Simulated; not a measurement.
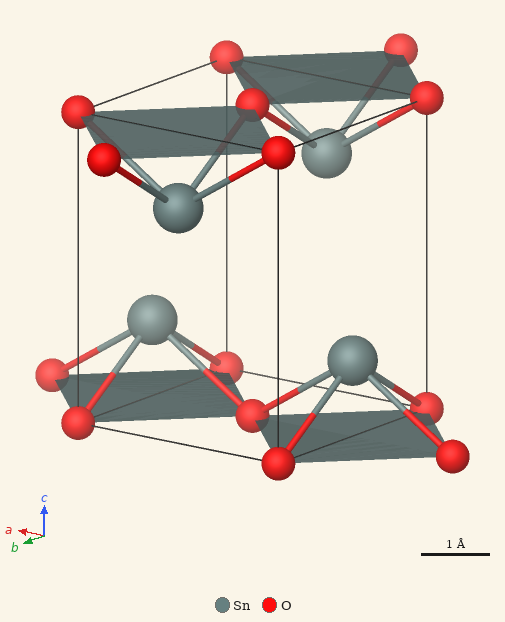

Figure 1. The structure (polyhedral view of the cell of the calculation, seen at an oblique angle; polyhedra are completed across the faces of the cell).

# Single-point calculation of SnO (part 1 of 2)

The run: single-point calculation of SnO (P4/nmm, 4 atoms in the cell). Method and program: DFT, HSE06, plane waves, PAW, no spin polarisation (unnamed code).

The structure derives from a Materials Project entry. The geometry comes from this level: r2scan-rvv10 (a point of a series of strains). It belongs to a series of runs on one base structure; here: epitaxial_xy strain -2.0%.

### Output
```
Warning: output.stress: scf.convergence.dr2_threshold = 1e-7 eV (the SCF's general default) is looser than the 4e-10 eV advised for a printed stress (1e-10 eV for each atom of the cell: 4). What an SCF threshold leaves in a stress goes as its square root, and in the free energy as the threshold itself, and one threshold admits the most on a small cell: of the crystals measured, under no hybrid functional and no lock of the moments, on runs that ended without the residual-converged pass, on stresses that held no estimate of that error, the worst erred by over 100 MPa in a component at 1e-7 eV an atom and by under 5 at 1e-10. Set scf.convergence.dr2_threshold to 4e-10 eV or tighter. The threshold is an SCF's pass mark: one that does not reach it within its budget of iterations ends unconverged, or closes short of it on a stop that the run arms, and scf.convergence.dr2_threshold's page says what that costs each kind of run
Warning: output.stress: scf.exx.energy_threshold = 1e-6 eV is looser than the 4e-8 eV advised for a stress under a hybrid functional (1e-8 eV for each atom of the cell: 4). Every SCF of the exchange loop can meet its threshold on dr2 while the loop round them stops early: no threshold on dr2 bounds what that leaves in the stress. Set scf.exx.energy_threshold to 4e-8 eV or tighter. The threshold is the loop's pass mark: a loop that does not reach it within its budget of cycles ends unconverged, and scf.exx.energy_threshold's page has the law
scf.n_extra_bands = 5 over 20 filled bands (N_el = 40.0): the run solves 25 bands
Engine: dft, x86_64-unknown-linux-gnu
Pseudopotentials: kind: paw
Pseudopotential: Sn, paw, valence charge 14, recommended cutoff 420 eV (normal), Sn.paw
Pseudopotential: O, paw, valence charge 6, recommended cutoff 420 eV (normal), O.paw
Functional definition: HSE06
  parameter a = 0.25
  parameter omega = 0.11/bohr
  exchange = pbe_x - a*pbe_x_sr(omega) + a*exact_x_sr(omega)
  correlation = pbe_c
Crystal: 4 atoms, lattice volume = 66.575 Å³
Basis set: ecut = 420 eV, 1297 PW (Γ), exchange–correlation on 50×50×72 points (8 copies of the dense FFT grid, shifted against one another)
Bands: 25, of which v1, the nominal top of the filled ones, is band 20 counted from 1 (19 counted from 0)
Symmetry: 16 space group operations
Space group: P4/nmm (ITA 129), of the structure as read, at distance tolerance 4.1e-5 Å
k-points: 18 of 64
Non-local potential: Sn, projectors of the file, l = 0: 2, l = 1: 2, l = 2: 2, l = 3: 2
Non-local potential: O, projectors of the file, l = 0: 2, l = 1: 2, l = 2: 1
PAW form: soft (Blöchl's): semilocal exchange-correlation on the pseudo side does not see the compensation charge
PAW frozen core: Sn, regenerated for the run's functional, and the local potential with it (the file was generated under x = pbe(κ = 0.804, μ = 0.2195149727645171), c = pbe(β = 0.06672455060314922))
PAW frozen core: O, regenerated for the run's functional, and the local potential with it (the file was generated under x = pbe(κ = 0.804, μ = 0.2195149727645171), c = pbe(β = 0.06672455060314922))
PAW one-centre angular grid: Sn, 590 points (default); XC on 64 Gauss nodes
PAW one-centre angular grid: O, 110 points (default); XC on 96 Gauss nodes
Initial density: superposition of atomic densities (neutral atoms: chi_scale 0, normalization atom), corrected by the library's trained network
Initial wavefunctions: pseudopotential atomic-orbital guess
Functional: x = pbe(κ = 0.804, μ = 0.2195149727645171), c = pbe(β = 0.06672455060314922), warm-up for x = pbe(κ = 0.804, μ = 0.2195149727645171) + 0.25 (exact − pbe) at short range (hse, ω = 0.20786987370883472 Å⁻¹), c = pbe(β = 0.06672455060314922); HSE06 as pw.x's `hse` composes it (authors' and Libxc's form: `xc: wpbeh`)
SCF iter   1: F=—  HF=-13183.232194 eV  |F-HF|=—  |Δ(HF+E_count)|=         —  Δρ=2.81e-3  dr2=1.42e-3  ethr=1.77e-3  ⟨swp⟩=7.9  Hψ=1981  notcnv=0
preconditioner: auto → Kerker (q_TF=auto, 2.506 Å⁻¹)  [metal: Δε(μ)=0.000 eV  Ē_g=18.964 eV  σ=0.020 eV  W_gap=0.00  n_scr=18 (ndim 8)  ℏωp=28.8 eV  f_vac=0.015  D(μ)=0.78/eV (n_scr^D=2)]
SCF iter   2: F=—  HF=-13183.234068 eV  |F-HF|=—  |Δ(HF+E_count)|=   1.87e-3  Δρ=1.50e-3  dr2=5.85e-4  ethr=3.55e-6  ⟨swp⟩=6.7  Hψ=1746  notcnv=0  defer=6
SCF iter   3: F=—  HF=-13183.234339 eV  |F-HF|=—  |Δ(HF+E_count)|=   2.71e-4  Δρ=5.63e-4  dr2=1.32e-4  ethr=1.46e-6  ⟨swp⟩=3.3  Hψ=957  notcnv=0  defer=2
SCF iter   4: F=—  HF=-13183.234371 eV  |F-HF|=—  |Δ(HF+E_count)|=   3.13e-5  Δρ=2.04e-4  dr2=2.28e-5  ethr=3.31e-7  ⟨swp⟩=3.2  Hψ=1097  notcnv=0  defer=1
SCF iter   5: F=—  HF=-13183.234376 eV  |F-HF|=—  |Δ(HF+E_count)|=   5.07e-6  Δρ=8.32e-5  dr2=5.22e-6  ethr=5.69e-8  ⟨swp⟩=3.2  Hψ=915  notcnv=0  defer=1
SCF iter   6: F=—  HF=-13183.234379 eV  |F-HF|=—  |Δ(HF+E_count)|=   3.23e-6  Δρ=5.14e-5  dr2=1.41e-6  ethr=1.31e-8  ⟨swp⟩=4.0  Hψ=1184  notcnv=0  defer=1
SCF iter   7: F=—  HF=-13183.234379 eV  |F-HF|=—  |Δ(HF+E_count)|=   1.36e-7  Δρ=2.32e-5  dr2=3.15e-7  ethr=3.52e-9  ⟨swp⟩=3.1  Hψ=864  notcnv=0  defer=1
iter 8 solved again at ethr=2.93e-11 eV; its pass at ethr=7.88e-10 eV (dr2=1.17e-8 eV) is discarded
SCF iter   8: F=—  HF=-13183.234379 eV  |F-HF|=—  |Δ(HF+E_count)|=   6.49e-8  Δρ=4.41e-6  dr2=1.16e-8  ethr=2.93e-11  ⟨swp⟩=3.8  Hψ=2185  notcnv=0
SCF iter   9: F=—  HF=-13183.234379 eV  |F-HF|=—  |Δ(HF+E_count)|=   1.85e-8  Δρ=5.07e-6  dr2=1.22e-8  ethr=2.91e-11  ⟨swp⟩=4.1  Hψ=1350  notcnv=0
SCF iter  10: F=—  HF=-13183.234379 eV  |F-HF|=—  |Δ(HF+E_count)|=   3.35e-9  Δρ=1.33e-6  dr2=1.19e-9  ethr=2.91e-11  ⟨swp⟩=4.0  Hψ=1116  notcnv=0
SCF iter  11: F=-13183.234379 eV  HF=-13183.234379 eV  |F-HF|=1.82e-10  |Δ(HF+E_count)|=  1.09e-11  Δρ=5.44e-7  dr2=2.34e-10  ethr=2.97e-12  ⟨swp⟩=3.1  Hψ=1104  notcnv=0
SCF 1 converged in 11 iterations: F = -13183.234379 eV  dr2 = 2.34e-10
  greatest PAW one-centre occupation: 0.993 electrons in one spin orbital (limit 2), on the Sn atom at site 1 (counted from 0), in its partial waves of l = 2
Initial density: handed on by an earlier stage of this run
Initial wavefunctions: those handed on with the density
Functional: x = pbe(κ = 0.804, μ = 0.2195149727645171) + 0.25 (exact − pbe) at short range (hse, ω = 0.20786987370883472 Å⁻¹), c = pbe(β = 0.06672455060314922); HSE06 as pw.x's `hse` composes it (authors' and Libxc's form: `xc: wpbeh`)
Exchange kernel: α = 0.2500, screened, ω = 0.2079 Å⁻¹, Wigner–Seitz truncation, v(0) = 1032.4794 eV·Å³, q-mesh 4×4×4, nearest image of the exchange supercell L = 14.87 Å, pair-density grid 18×18×24, without the augmentation charges, whose exchange is taken in its separable form by FFT convolution over the k-point mesh (sized by the pseudopotential files, 25×25×36 at the most), smooth part of the exact exchange by density-matrix convolution in up to 2.04 GiB of GPU memory as planned if the GPU has room (build and FFT work areas not counted)
Frozen-core exchange: fock
iter 1 solved again at ethr=8.22e-5 eV; its pass at ethr=1.00e-1 eV (dr2=3.29e-2 eV) is discarded
SCF iter   1: F=—  HF=-13190.858679 eV  |F-HF|=—  |Δ(HF+E_count)|=         —  Δρ=8.41e-3  dr2=4.03e-2  ethr=8.22e-5  ⟨swp⟩=5.1  Hψ=2486  notcnv=0
preconditioner: auto → none  [insulator: Δε(μ)=0.728 eV  Ē_g=21.390 eV  σ=0.020 eV  W_gap=0.50  n_scr=18 (ndim 8)  ℏωp=28.8 eV  f_vac=0.012  D(μ)=0.78/eV (n_scr^D=2)]
SCF iter   2: F=—  HF=-13190.863640 eV  |F-HF|=—  |Δ(HF+E_count)|=   4.96e-3  Δρ=5.67e-3  dr2=9.90e-3  ethr=8.22e-5  ⟨swp⟩=4.4  Hψ=1199  notcnv=0
preconditioner: auto → Kerker (q_TF=auto, 2.506 Å⁻¹)  [metal: Δε(μ)=0.000 eV  Ē_g=21.360 eV  σ=0.020 eV  W_gap=0.00  n_scr=18 (ndim 8)  ℏωp=28.8 eV  f_vac=0.014  D(μ)=0.78/eV (n_scr^D=2)]
SCF iter   3: F=—  HF=-13190.861287 eV  |F-HF|=—  |Δ(HF+E_count)|=   2.35e-3  Δρ=2.47e-3  dr2=2.49e-3  ethr=2.35e-5  ⟨swp⟩=3.2  Hψ=933  notcnv=0  defer=1
SCF iter   4: F=—  HF=-13190.860921 eV  |F-HF|=—  |Δ(HF+E_count)|=   3.65e-4  Δρ=6.18e-4  dr2=4.88e-4  ethr=5.79e-6  ⟨swp⟩=4.7  Hψ=1056  notcnv=0
SCF iter   5: F=—  HF=-13190.860789 eV  |F-HF|=—  |Δ(HF+E_count)|=   1.33e-4  Δρ=3.05e-4  dr2=1.38e-4  ethr=1.21e-6  ⟨swp⟩=3.3  Hψ=906  notcnv=0  defer=2
SCF iter   6: F=-13190.860755 eV  HF=-13190.860758 eV  |F-HF|=2.96e-6  |Δ(HF+E_count)|=   3.05e-5  Δρ=1.03e-4  dr2=5.48e-6  ethr=3.41e-7  ⟨swp⟩=4.0  Hψ=1045  notcnv=0  defer=1
SCF 2 stopped early in 6 iterations: F = -13190.860755 eV  dr2 = 5.48e-6
  Residual-converged pass: ⟨swp⟩=5.0  Hψ=1533  notcnv=0  max |occ|·‖R‖ = 6.4e-6 eV (tolerance 6.7e-6 eV)  dr2=6.72e-6  dr2_onsite=1.64e-6  max |Δocc| = 3.2e-10
  greatest PAW one-centre occupation: 0.994 electrons in one spin orbital (limit 2), on the Sn atom at site 0 (counted from 0), in its partial waves of l = 2
hybrid outer 1: dexx = +1.671e-2 eV, tail = 1.21e-4 eV
Exchange kernel: α = 0.2500, screened, ω = 0.2079 Å⁻¹, Wigner–Seitz truncation, v(0) = 1032.4794 eV·Å³, q-mesh 4×4×4, nearest image of the exchange supercell L = 14.87 Å, pair-density grid 18×18×24, without the augmentation charges, whose exchange is taken in its separable form by FFT convolution over the k-point mesh (sized by the pseudopotential files, 25×25×36 at the most), smooth part of the exact exchange by density-matrix convolution in up to 2.04 GiB of GPU memory as planned if the GPU has room (build and FFT work areas not counted)
Frozen-core exchange: fock
SCF iter   1: F=—  HF=-13190.860135 eV  |F-HF|=—  |Δ(HF+E_count)|=         —  Δρ=6.08e-5  dr2=1.93e-6  ethr=1.52e-6  ⟨swp⟩=4.4  Hψ=1080  notcnv=0
preconditioner: auto → none  [insulator: Δε(μ)=0.686 eV  Ē_g=21.377 eV  σ=0.020 eV  W_gap=0.50  n_scr=18 (ndim 8)  ℏωp=28.8 eV  f_vac=0.014  D(μ)=0.78/eV (n_scr^D=2)]
SCF iter   2: F=—  HF=-13190.860138 eV  |F-HF|=—  |Δ(HF+E_count)|=   3.66e-6  Δρ=3.27e-5  dr2=4.53e-7  ethr=4.45e-9  ⟨swp⟩=4.8  Hψ=1480  notcnv=0
SCF iter   3: F=—  HF=-13190.860139 eV  |F-HF|=—  |Δ(HF+E_count)|=   1.95e-7  Δρ=1.23e-5  dr2=7.26e-8  ethr=1.10e-9  ⟨swp⟩=3.9  Hψ=911  notcnv=0  defer=1
SCF iter   4: F=—  HF=-13190.860139 eV  |F-HF|=—  |Δ(HF+E_count)|=   3.82e-9  Δρ=2.74e-6  dr2=4.73e-9  ethr=1.77e-10  ⟨swp⟩=4.7  Hψ=1154  notcnv=0  defer=5
SCF iter   5: F=-13190.860139 eV  HF=-13190.860139 eV  |F-HF|=2.73e-11  |Δ(HF+E_count)|=   2.37e-9  Δρ=7.55e-7  dr2=1.85e-10  ethr=1.09e-11  ⟨swp⟩=4.7  Hψ=1247  notcnv=0  defer=4
SCF 3 converged in 5 iterations: F = -13190.860139 eV  dr2 = 1.85e-10
  Residual-converged pass: ⟨swp⟩=3.9  Hψ=1229  notcnv=0  max |occ|·‖R‖ = 2.7e-7 eV (tolerance 2.7e-7 eV)  dr2=1.86e-10  dr2_onsite=2.71e-11  max |Δocc| = 1.8e-13
  greatest PAW one-centre occupation: 0.994 electrons in one spin orbital (limit 2), on the Sn atom at site 1 (counted from 0), in its partial waves of l = 2
hybrid outer 2: dexx = +1.812e-6 eV, tail = 4.42e-8 eV, Δε = 3.83e-3 eV (about 1.31e-4 eV left of the loop's levels), ΔF = 1.91e-2 eV/Å (tail 2.94e-3)
Exchange kernel: α = 0.2500, screened, ω = 0.2079 Å⁻¹, Wigner–Seitz truncation, v(0) = 1032.4794 eV·Å³, q-mesh 4×4×4, nearest image of the exchange supercell L = 14.87 Å, pair-density grid 18×18×24, without the augmentation charges, whose exchange is taken in its separable form by FFT convolution over the k-point mesh (sized by the pseudopotential files, 25×25×36 at the most), smooth part of the exact exchange by density-matrix convolution in up to 2.04 GiB of GPU memory as planned if the GPU has room (build and FFT work areas not counted)
Frozen-core exchange: fock
SCF iter   1: F=—  HF=-13190.860138 eV  |F-HF|=—  |Δ(HF+E_count)|=         —  Δρ=2.12e-6  dr2=2.17e-9  ethr=5.52e-10  ⟨swp⟩=5.7  Hψ=1173  notcnv=0
SCF iter   2: F=-13190.860138 eV  HF=-13190.860138 eV  |F-HF|=2.76e-10  |Δ(HF+E_count)|=   2.02e-9  Δρ=1.13e-6  dr2=5.21e-10  ethr=4.78e-12  ⟨swp⟩=4.4  Hψ=1240  notcnv=0  defer=1
SCF 4 converged in 2 iterations: F = -13190.860138 eV  dr2 = 5.21e-10
  Residual-converged pass: ⟨swp⟩=3.5  Hψ=1057  notcnv=0  max |occ|·‖R‖ = 2.7e-7 eV (tolerance 2.7e-7 eV)  dr2=5.20e-10  dr2_onsite=2.84e-11  max |Δocc| = 4.0e-13
```

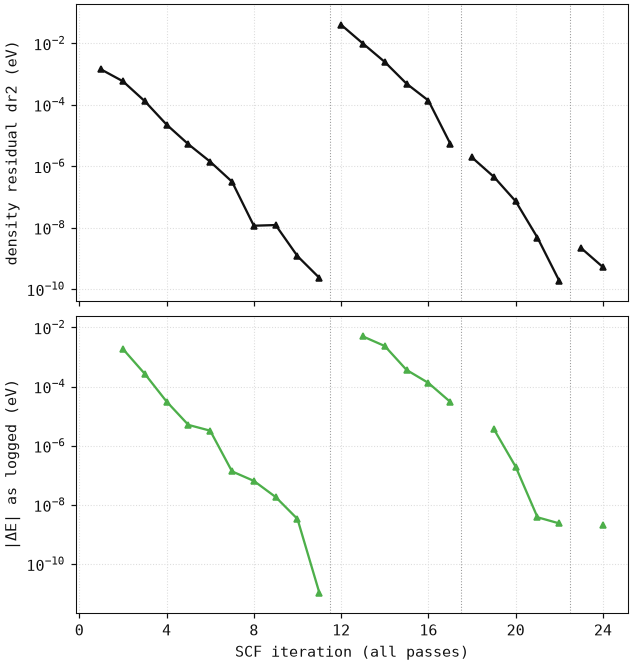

Figure 2. Convergence of the self-consistent field: density residual dr2 and size of the energy change against the SCF iteration. The run starts with a semilocal functional; after that each stretch between dotted lines is one SCF of the hybrid functional between two exact rebuilds of the exchange operator by the outer loop. Early passes are stopped at a loose threshold. The passes take 11, 6, 5 and 2 iterations.

```
hybrid outer 3: dexx = +2.153e-9 eV, tail = 1.17e-9 eV, Δε = 5.98e-5 eV (about 1.15e-5 eV left of the loop's levels), ΔF = 1.27e-4 eV/Å (tail 1.19e-4)
NSCF: frozen V_eff on 6 k-points
hybrid SCF converged: 3 outer / 13 inner (+11 warm-up), last move |dexx| = 2.15e-9 eV, tail = 1.17e-9 eV
Stability not checked: this state was not tested for a lower state beside it, because the functional holds exact exchange (a hybrid, or Hartree-Fock), whose exchange loop this test does not read (fock_operator; see scf.lower_state_search)
Free energy (F): -13190.860138 eV
Frozen-core exchange: fock
Harris-Foulkes:  -13190.860138 eV  (|F-HF|=2.76e-10)
Internal energy: -13190.859272 eV  (E = F + TS)
E sigma→0 (E₀):  -13190.859705 eV
Entropy (-TS):   -0.000866 eV (-0.217 meV/atom)
Fermi energy:    10.728674 eV
--- Per-component energies (eV) ---
  E_band       = -235.473706
  E_kinetic    = 728.173470
  E_local      = -2559.545450  (includes V_loc(G=0)·N_el)
  E_nonlocal   = 28.478298
  E_hartree    = 1407.869893
  E_xc         = -719.692437
  E_vxc        = -304.068903  (∫ρ·V_xc dr)
  E_exx        = -111.812680  (= α·E_x^exact, valence–valence)
  E_paw        = -8682.335145  (= ΣΔE_a)
  E_vpaw       = -720.630428  (= ΣTr[D̂ρ^β])
  E_aug_tail   = 0.004782  (compensation charges beyond the density's cutoff)
  E_ewald      = -3282.464429
  E_core_change = 0.464426  (= ΣΔE_core)
  E_smearing   = -0.000866  (= −TS)
  E_closure    = 0.000000  (closes the sum)
  Σ components = -13190.860138   (vs F -13190.860138, Δ=0.00e0)
--- Forces (eV/Å), atoms counted from 1 ---
  atom   1  Sn     0.00000000     0.00000000    -0.07890424
  atom   2  Sn     0.00000000     0.00000000     0.07890424
  atom   3  O      0.00000000     0.00000000     0.00000000
  atom   4  O      0.00000000     0.00000000    -0.00000000
  max |Σ_I F_I| component: 1.67e-16 eV/Å
```

Run time: the HSE06 single point behind this (4 atoms in its input) needed 38 s of wall time on one NVIDIA H100 GPU, with 2 threads of AMD EPYC 7R13 (Zen 3). The host was shared, and the unnamed code was a development build.
